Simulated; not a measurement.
# Density of states of NaScSe₂ by PBE and LDA

NaScSe₂ in the trigonal space group R3̄m; a = 3.919 Å and c = 20.708 Å. The same cell was run with PBE and LDA. Each set counts from its own valence-band top. Curves are smoothed (Gaussian, σ = 0.1 eV).

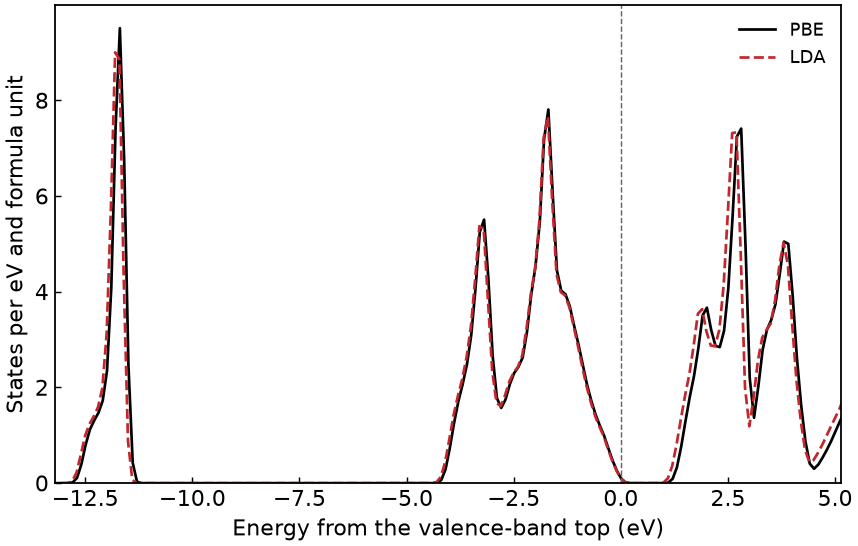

Means are taken over the group of filled bands that holds most of a shell.

| level | gap (eV) | mean energy of filled Se 4s (eV) | mean energy of filled Se 4p (eV) |
| --- | --- | --- | --- |
| PBE | 1.27 | −11.80 | −2.09 |
| LDA | 1.15 | −11.86 | −2.11 |

The gap is 0.12 eV wider with PBE. The mean energies in the table differ by less than 0.1 eV.

Unless a measurement is named, the values are calculated.

What the underlying runs cost (SCF, bands and DOS, NaScSe2, 4 atoms, k-mesh 8×8×8, cutoff 420 eV, dense mesh 14×14×14), all on 2 threads of Arm Neoverse V1, shared host:

| level | wall time |
| --- | --- |
| PBE | 30 s |
| LDA | 29 s |
